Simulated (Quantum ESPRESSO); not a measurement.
# Bands by layer and vacuum level of the (100) face of LiPb (slab Li4Pb3), part 2 of 9

Aim: the bands that angle-resolved photoemission would see on the (100) face of LiPb (slab Li4Pb3), and the vacuum level.

Quantum ESPRESSO 7.5; DFT, PBEsol, plane waves, ultrasoft GBRV pseudopotentials, scalar-relativistic (the session's first sound run).

So far. Step 2 (The crystal that the slab is cut from): The run ends at a pressure of -1.19 GPa.

## Step 3: Relaxation

System of this step: Li4Pb3. The cell holds 7 atoms: 4 Li and 3 Pb. Its edges and angles: a = 3.542 Å, b = 3.542 Å, c = 23.626 Å, α = 90.0°, β = 90.0°, γ = 90.0°. It derives from LiPb. How the cell was made: not stoichiometric; both faces alike. Regions: L1, 1 atom (1 Li); L2, 1 atom (1 Pb); L3, 1 atom (1 Li); mid, 1 atom (1 Pb); rest, 3 atoms (2 Li and 1 Pb). Vacuum lies along c.

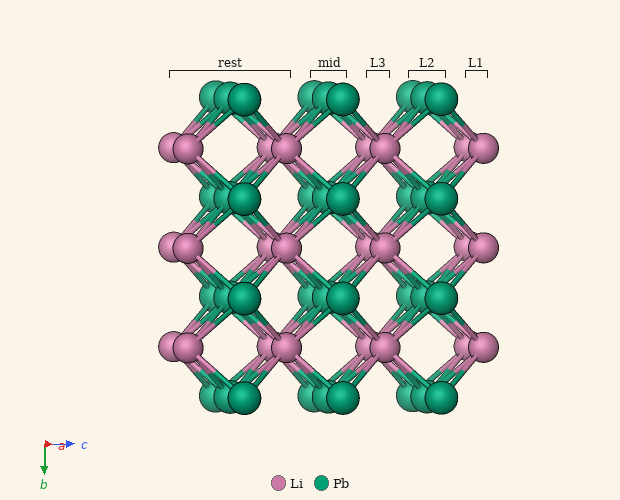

The cell of this step (lithium pink, lead teal). 2×3×1 cells are drawn. Some periodic images of atoms are drawn too.

Levels and vacuum steps follow bond lengths, so the atoms are relaxed first. 3 atoms are held to stand for the bulk.

relax.in reads:

```
&control
  calculation = 'relax'
  prefix = 'pes'
  outdir = './tmp'
  pseudo_dir = './pp'
  tprnfor = .true.
  nstep = 45
  forc_conv_thr = 0.00117
/
&system
  ibrav = 0
  nat = 7
  ntyp = 2
  ecutwfc = 40.0
  ecutrho = 200.0
  occupations = 'smearing'
  nbnd = 35
  smearing = 'fd'
  degauss = 0.00367
/
&electrons
  conv_thr = 4.2e-08
  mixing_beta = 0.3
  electron_maxstep = 120
  mixing_mode = 'local-TF'
/
&ions
/
ATOMIC_SPECIES
Li 6.9400 li_pbesol_v1.4.uspp.F.UPF
Pb 207.2000 pb_pbesol_v1.uspp.F.UPF
CELL_PARAMETERS angstrom
 3.541842756 0.000000000 0.000000000
 0.000000000 3.541842756 0.000000000
 0.000000000 0.000000000 23.625528269
ATOMIC_POSITIONS crystal
Li 0.500000000 0.500000000 0.724873877
Pb 1.000000000 1.000000000 0.649915918
Li 0.500000000 0.500000000 0.574957959 0 0 0
Pb 1.000000000 1.000000000 0.500000000 0 0 0
Li 0.500000000 0.500000000 0.425042041 0 0 0
Pb 1.000000000 1.000000000 0.350084082
Li 0.500000000 0.500000000 0.275126123
K_POINTS automatic
8 8 1 0 0 0
```

Command:

```bash
> OMP_NUM_THREADS=1 mpirun -n 4 pw.x -nk 4 -in relax.in > relax.out
```

Output:

```text
[banner, memory and clock lines left out]
Program PWSCF v.7.5 starts

          URL

     Message from routine setup:
     using ibrav=0 with symmetry is DISCOURAGED, use correct ibrav instead

     G-vector sticks info

     bravais-lattice index     =            0
     lattice parameter (alat)  =       6.6931  a.u.
     unit-cell volume          =    2000.0308 (a.u.)^3
     number of atoms/cell      =            7
     number of atomic types    =            2
     number of electrons       =        54.00
     number of Kohn-Sham states=           35
     kinetic-energy cutoff     =      40.0000  Ry
     charge density cutoff     =     200.0000  Ry
     scf convergence threshold =      4.2E-08
     mixing beta               =       0.3000
     number of iterations used =            8  local-TF  mixing
     energy convergence thresh.=      1.0E-04
     force convergence thresh. =      1.2E-03
     Exchange-correlation= SLA  PW   PSX  PSC
                           (   1   4  10   8   0   0   0)
     nstep                     =           45

     celldm(1)=   6.693113  celldm(2)=   0.000000  celldm(3)=   0.000000
     celldm(4)=   0.000000  celldm(5)=   0.000000  celldm(6)=   0.000000

     crystal axes: (cart. coord. in units of alat)
               a(1) = (   1.000000   0.000000   0.000000 )
               a(2) = (   0.000000   1.000000   0.000000 )
               a(3) = (   0.000000   0.000000   6.670406 )

     reciprocal axes: (cart. coord. in units 2 pi/alat)
               b(1) = (  1.000000  0.000000  0.000000 )
               b(2) = (  0.000000  1.000000  0.000000 )
               b(3) = (  0.000000  0.000000  0.149916 )

     PseudoPot. # 1 for Li read from file:
     ./pp/li_pbesol_v1.4.uspp.F.UPF
     Pseudo is Ultrasoft, Zval =  3.0
     Generated by new atomic code, or converted to UPF format
     Using radial grid of  751 points,  5 beta functions with:
                l(1) =   0
                l(2) =   0
                l(3) =   0
                l(4) =   1
                l(5) =   1
     Q(r) pseudized with 10 coefficients,  rinner =    1.150   1.150   1.150

     PseudoPot. # 2 for Pb read from file:
     ./pp/pb_pbesol_v1.uspp.F.UPF
     Pseudo is Ultrasoft + core correction, Zval = 14.0
     Generated by new atomic code, or converted to UPF format
     Using radial grid of  899 points,  6 beta functions with:
                l(1) =   0
                l(2) =   0
                l(3) =   1
                l(4) =   1
                l(5) =   2
                l(6) =   2
     Q(r) pseudized with  6 coefficients,  rinner =    1.000   1.000   1.000
                                                       1.000   1.000

     atomic species   valence    mass     pseudopotential
     Li                3.00     6.94000     Li( 1.00)
     Pb               14.00   207.20000     Pb( 1.00)

     16 Sym. Ops., with inversion, found

   Cartesian axes

     site n.     atom                  positions (alat units)
         1        Li     tau(   1) = (   0.5000000   0.5000000   4.8352029  )
         2        Pb     tau(   2) = (   1.0000000   1.0000000   4.3352029  )
         3        Li     tau(   3) = (   0.5000000   0.5000000   3.8352029  )
         4        Pb     tau(   4) = (   1.0000000   1.0000000   3.3352029  )
         5        Li     tau(   5) = (   0.5000000   0.5000000   2.8352029  )
         6        Pb     tau(   6) = (   1.0000000   1.0000000   2.3352029  )
         7        Li     tau(   7) = (   0.5000000   0.5000000   1.8352029  )

     number of k points=    15  Fermi-Dirac smearing, width (Ry)=  0.0037
                       cart. coord. in units 2pi/alat
        k(    1) = (   0.0000000   0.0000000   0.0000000), wk =   0.0312500
        k(    2) = (   0.0000000   0.1250000   0.0000000), wk =   0.1250000
        k(    3) = (   0.0000000   0.2500000   0.0000000), wk =   0.1250000
        k(    4) = (   0.0000000   0.3750000   0.0000000), wk =   0.1250000
        k(    5) = (   0.0000000  -0.5000000   0.0000000), wk =   0.0625000
        k(    6) = (   0.1250000   0.1250000   0.0000000), wk =   0.1250000
        k(    7) = (   0.1250000   0.2500000   0.0000000), wk =   0.2500000
        k(    8) = (   0.1250000   0.3750000   0.0000000), wk =   0.2500000
        k(    9) = (   0.1250000  -0.5000000   0.0000000), wk =   0.1250000
        k(   10) = (   0.2500000   0.2500000   0.0000000), wk =   0.1250000
        k(   11) = (   0.2500000   0.3750000   0.0000000), wk =   0.2500000
        k(   12) = (   0.2500000  -0.5000000   0.0000000), wk =   0.1250000
        k(   13) = (   0.3750000   0.3750000   0.0000000), wk =   0.1250000
        k(   14) = (   0.3750000  -0.5000000   0.0000000), wk =   0.1250000
        k(   15) = (  -0.5000000  -0.5000000   0.0000000), wk =   0.0312500

     Dense  grid:    95453 G-vectors     FFT dimensions: (  32,  32, 216)

     Smooth grid:    68419 G-vectors     FFT dimensions: (  27,  27, 180)

     Check: negative core charge=   -0.000007

     Initial potential from superposition of free atoms

     starting charge      52.1904, renormalised to      54.0000

     negative rho (up, down):  4.871E-02 0.000E+00
     Starting wfcs are   47 randomized atomic wfcs

     per-process dynamical memory:    89.8 Mb

     Self-consistent Calculation

     iteration #  1     ecut=    40.00 Ry     beta= 0.30
     Davidson diagonalization with overlap
     ethr =  1.00E-02,  avg # of iterations =  7.5

     negative rho (up, down):  7.183E-02 0.000E+00

     total energy              =    -549.88821238 Ry
     estimated scf accuracy    <      23.95651943 Ry

     iteration #  2     ecut=    40.00 Ry     beta= 0.30
     Davidson diagonalization with overlap
     ethr =  1.00E-02,  avg # of iterations =  1.0

     negative rho (up, down):  1.146E-01 0.000E+00

     total energy              =    -548.32873101 Ry
     estimated scf accuracy    <      14.04683029 Ry

     iteration #  3     ecut=    40.00 Ry     beta= 0.30
     Davidson diagonalization with overlap
     ethr =  1.00E-02,  avg # of iterations =  2.1

     negative rho (up, down):  8.629E-02 0.000E+00

     total energy              =    -549.24257355 Ry
     estimated scf accuracy    <       0.13723011 Ry

     iteration #  4     ecut=    40.00 Ry     beta= 0.30
     Davidson diagonalization with overlap
     ethr =  2.54E-04,  avg # of iterations =  9.3

     negative rho (up, down):  5.730E-02 0.000E+00

     total energy              =    -549.24064681 Ry
     estimated scf accuracy    <       0.11130365 Ry

     iteration #  5     ecut=    40.00 Ry     beta= 0.30
[...]
energy             new  =    -549.2421219894 Ry

     CASE: energy            _new < energy            _old

     new trust radius        =       0.0129731972 bohr
     new conv_thr            =       0.0000000005 Ry

ATOMIC_POSITIONS (crystal)
Li               0.5000000000        0.5000000000        0.7175941620
Pb               1.0000000000        1.0000000000        0.6527083300
Li               0.5000000000        0.5000000000        0.5749579590    0   0   0
Pb               1.0000000000        1.0000000000        0.5000000000    0   0   0
Li               0.5000000000        0.5000000000        0.4250420410    0   0   0
Pb               1.0000000000        1.0000000000        0.3472916700
Li               0.5000000000        0.5000000000        0.2824058380

     XML data file
     NEW-OLD atomic charge density approx. for the potential

     Check: negative core charge=   -0.000007

[...]
per-process dynamical memory:   111.7 Mb

     Self-consistent Calculation

[...]
total energy              =    -549.24229643 Ry
[...]
total energy              =    -549.24229668 Ry
     estimated scf accuracy    <       0.00000039 Ry

     iteration #  7     ecut=    40.00 Ry     beta= 0.30
     Davidson diagonalization with overlap
     ethr =  7.21E-10,  avg # of iterations =  3.3

[...]
total energy              =    -549.24229688 Ry
     estimated scf accuracy    <       0.00000027 Ry

     iteration #  8     ecut=    40.00 Ry     beta= 0.30
     Davidson diagonalization with overlap
     ethr =  5.09E-10,  avg # of iterations =  3.0

[...]
total energy              =    -549.24229692 Ry
     estimated scf accuracy    <       0.00000002 Ry

     iteration #  9     ecut=    40.00 Ry     beta= 0.30
     Davidson diagonalization with overlap
     ethr =  4.06E-11,  avg # of iterations =  8.5

     negative rho (up, down):  4.738E-02 0.000E+00

     total energy              =    -549.24229690 Ry
     estimated scf accuracy    <       0.00000001 Ry

     iteration # 10     ecut=    40.00 Ry     beta= 0.30
     Davidson diagonalization with overlap
     ethr =  2.19E-11,  avg # of iterations =  4.1

     negative rho (up, down):  4.739E-02 0.000E+00

     total energy              =    -549.24229690 Ry
     estimated scf accuracy    <          6.7E-10 Ry

     iteration # 11     ecut=    40.00 Ry     beta= 0.30
     Davidson diagonalization with overlap
     ethr =  1.25E-12,  avg # of iterations = 13.7

     negative rho (up, down):  4.739E-02 0.000E+00

     total energy              =    -549.24229691 Ry
     estimated scf accuracy    <          5.6E-10 Ry

     iteration # 12     ecut=    40.00 Ry     beta= 0.30
     Davidson diagonalization with overlap
     ethr =  1.04E-12,  avg # of iterations =  2.3

     negative rho (up, down):  4.739E-02 0.000E+00

     End of self-consistent calculation

[...]
k = 0.0000 0.2500 0.0000 (  8553 PWs)   bands (ev):

[...]
k = 0.0000 0.3750 0.0000 (  8542 PWs)   bands (ev):

[...]
k = 0.0000-0.5000 0.0000 (  8514 PWs)   bands (ev):

[...]
k = 0.1250 0.1250 0.0000 (  8557 PWs)   bands (ev):

[...]
k = 0.1250 0.2500 0.0000 (  8548 PWs)   bands (ev):

[...]
k = 0.1250 0.3750 0.0000 (  8543 PWs)   bands (ev):

[...]
5.8511   6.0398   6.5896

          k = 0.1250-0.5000 0.0000 (  8530 PWs)   bands (ev):

[...]
6.0450   6.4706   6.7804

          k = 0.2500 0.2500 0.0000 (  8510 PWs)   bands (ev):

[...]
5.5452   6.4531   6.4856

          k = 0.2500 0.3750 0.0000 (  8523 PWs)   bands (ev):

[...]
5.4371   6.3547   6.5714

          k = 0.2500-0.5000 0.0000 (  8530 PWs)   bands (ev):

[...]
5.1261   5.9989   6.5381

          k = 0.3750 0.3750 0.0000 (  8538 PWs)   bands (ev):

[...]
5.6967   6.1273   6.1834

          k = 0.3750-0.5000 0.0000 (  8578 PWs)   bands (ev):

   -44.0742 -44.0742 -43.4932 -43.4926 -14.2565 -14.2387 -14.2243 -14.1691
   -14.1690 -14.1541 -14.1069 -14.0998 -14.0928 -14.0863 -14.0034 -13.9846
   -13.9519 -13.9026 -13.9011  -4.9432  -4.4659  -3.9561  -0.2514   0.2205
     0.8260   0.8816   1.3347   2.0221   2.0614   3.6198   5.0401   5.2655
     5.3530   5.3858   5.5706

          k =-0.5000-0.5000 0.0000 (  8580 PWs)   bands (ev):

   -44.0741 -44.0741 -43.4930 -43.4924 -14.2709 -14.2374 -14.2374 -14.1838
   -14.1837 -14.1446 -14.1056 -14.1056 -14.0985 -14.0985 -13.9750 -13.9730
   -13.9392 -13.8762 -13.8762  -4.5569  -4.0811  -3.5916  -0.0060  -0.0060
     0.5082   0.5082   1.2739   1.2739   2.6347   4.2706   4.8073   4.8869
     4.9761   5.1520   5.1520

     the Fermi energy is     2.4228 ev

!    total energy              =    -549.24229690 Ry
     estimated scf accuracy    <          9.2E-11 Ry
     smearing contrib. (-TS)   =      -0.00172679 Ry
     internal energy E=F+TS    =    -549.24057012 Ry

     The total energy is F=E-TS. E is the sum of the following terms:
     one-electron contribution =   -1873.81744932 Ry
     hartree contribution      =     951.93382694 Ry
     xc contribution           =    -202.37942840 Ry
     ewald contribution        =     575.02248066 Ry

     convergence has been achieved in  12 iterations

     negative rho (up, down):  4.739E-02 0.000E+00

     Forces acting on atoms (cartesian axes, Ry/au):

     atom    1 type  1   force =     0.00000000    0.00000000   -0.00221944
     atom    2 type  2   force =     0.00000000    0.00000000   -0.00507356
     atom    3 type  1   force =     0.00000000    0.00000000    0.00408509
     atom    4 type  2   force =     0.00000000    0.00000000    0.00000000
     atom    5 type  1   force =     0.00000000    0.00000000   -0.00408509
     atom    6 type  2   force =     0.00000000    0.00000000    0.00507356
     atom    7 type  1   force =     0.00000000    0.00000000    0.00221944

     Total force =     0.007832     Total SCF correction =     0.000041
     Energy error            =      1.7E-04 Ry
     Gradient error          =      5.1E-03 Ry/Bohr

     number of scf cycles    =  12
     number of bfgs steps    =  11

     energy             old  =    -549.2421219894 Ry
     energy             new  =    -549.2422969035 Ry

     CASE: energy            _new < energy            _old

     new trust radius        =       0.0194597958 bohr
     new conv_thr            =       0.0000000007 Ry

ATOMIC_POSITIONS (crystal)
Li               0.5000000000        0.5000000000        0.7171582911
Pb               1.0000000000        1.0000000000        0.6523440131
Li               0.5000000000        0.5000000000        0.5749579590    0   0   0
Pb               1.0000000000        1.0000000000        0.5000000000    0   0   0
Li               0.5000000000        0.5000000000        0.4250420410    0   0   0
Pb               1.0000000000        1.0000000000        0.3476559869
Li               0.5000000000        0.5000000000        0.2828417089

     XML data file
     NEW-OLD atomic charge density approx. for the potential

     Check: negative core charge=   -0.000007

     negative rho (up, down):  4.845E-02 0.000E+00

     per-process dynamical memory:   111.7 Mb

     Self-consistent Calculation

     iteration #  1     ecut=    40.00 Ry     beta= 0.30
     Davidson diagonalization with overlap
     ethr =  1.00E-06,  avg # of iterations =  8.5

     negative rho (up, down):  4.841E-02 0.000E+00

     total energy              =    -549.24257084 Ry
     estimated scf accuracy    <       0.00057880 Ry

     iteration #  2     ecut=    40.00 Ry     beta= 0.30
     Davidson diagonalization with overlap
     ethr =  1.07E-06,  avg # of iterations =  1.0

     negative rho (up, down):  4.821E-02 0.000E+00
```

Run time: 7.7 min. Hardware: 4 MPI ranks of Intel Xeon Platinum 8488C (Sapphire Rapids), shared host.

Step by step:

| step | energy less that of the first step (eV) | largest force (eV/Å) |
| --- | --- | --- |
| 1 | 0.0000 | 0.3154 |
| 2 | -0.0057 | 0.3062 |
| 3 | -0.0117 | 0.2954 |
| 4 | -0.0200 | 0.2794 |
| 5 | -0.0310 | 0.2550 |
| 6 | -0.0446 | 0.2175 |
| 7 | -0.0588 | 0.1582 |
| 8 | -0.0670 | 0.1456 |
| 9 | -0.0680 | 0.1418 |
| 10 | -0.0690 | 0.1386 |
| 11 | -0.0705 | 0.1365 |
| 12 | -0.0729 | 0.1304 |
| 13 | -0.0762 | 0.1237 |
| 14 | -0.0809 | 0.1074 |
| 15 | -0.0866 | 0.0884 |
| 16 | -0.0931 | 0.0539 |
| 17 | -0.0972 | 0.0233 |
| 18 | -0.0972 | 0.0298 |

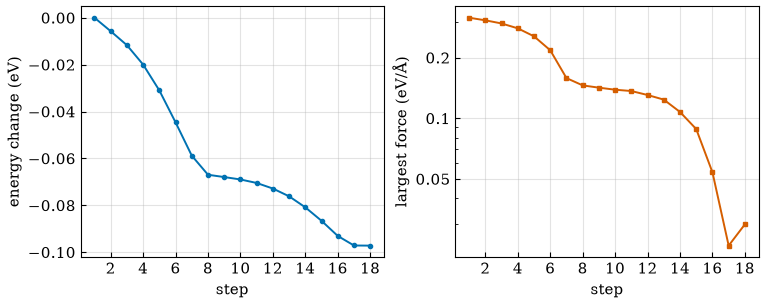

Energy and largest force along the relaxation.

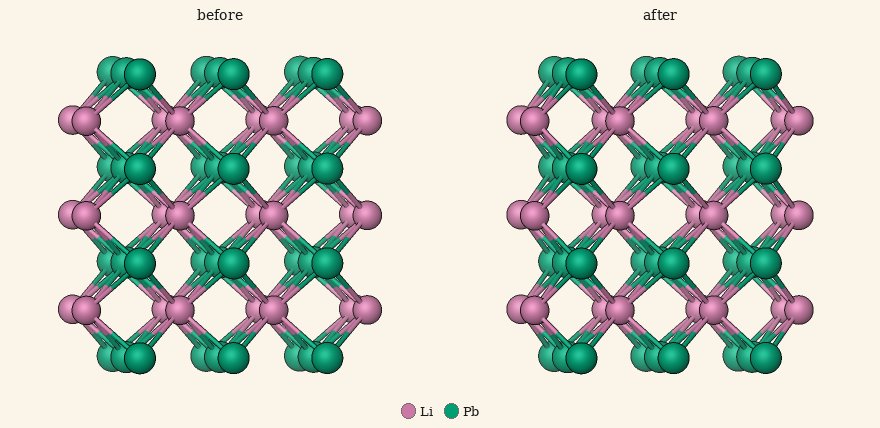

The structure before and after the relaxation, drawn at the same scale.

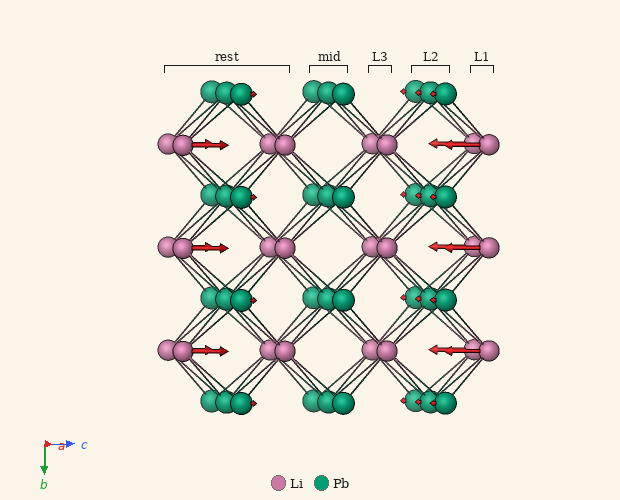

Displacements in the relaxation, exaggerated; the longest in the cell stands for 0.32 Å. 2×3×1 cells are drawn. Some periodic images of atoms are drawn too.

The atoms that moved most (Å):

```csv
atom,dx,dy,dz,length
Li1,0.000,0.000,-0.316,0.316
Li7,0.000,0.000,0.316,0.316
Pb2,0.000,0.000,-0.055,0.055
Pb6,0.000,0.000,0.055,0.055
```

This step gave:

| Property | Result |
| --- | --- |
| free energy | -7472.8465 eV |
| Fermi energy | 2.387 eV |

The relaxation ends 14 meV an atom lower, with a reported largest force of 0.030 eV/Å.

[end of part 2 of 9]

[Logs are printed without paths, hosts, clocks, repeated set-up lines and the standing remarks that a program may print on its own settings, such as how far it seeks lower states.]

[Hosts, paths, dates, database ids (printed as entryN), source tags and the programs' standing remarks are cut or masked in the printed files.]

[Maps of the electrostatic potential energy from the unnamed code leave out the sawtooth potential of an applied field or a dipole correction, so their vacuum need not be flat; work functions include it.]
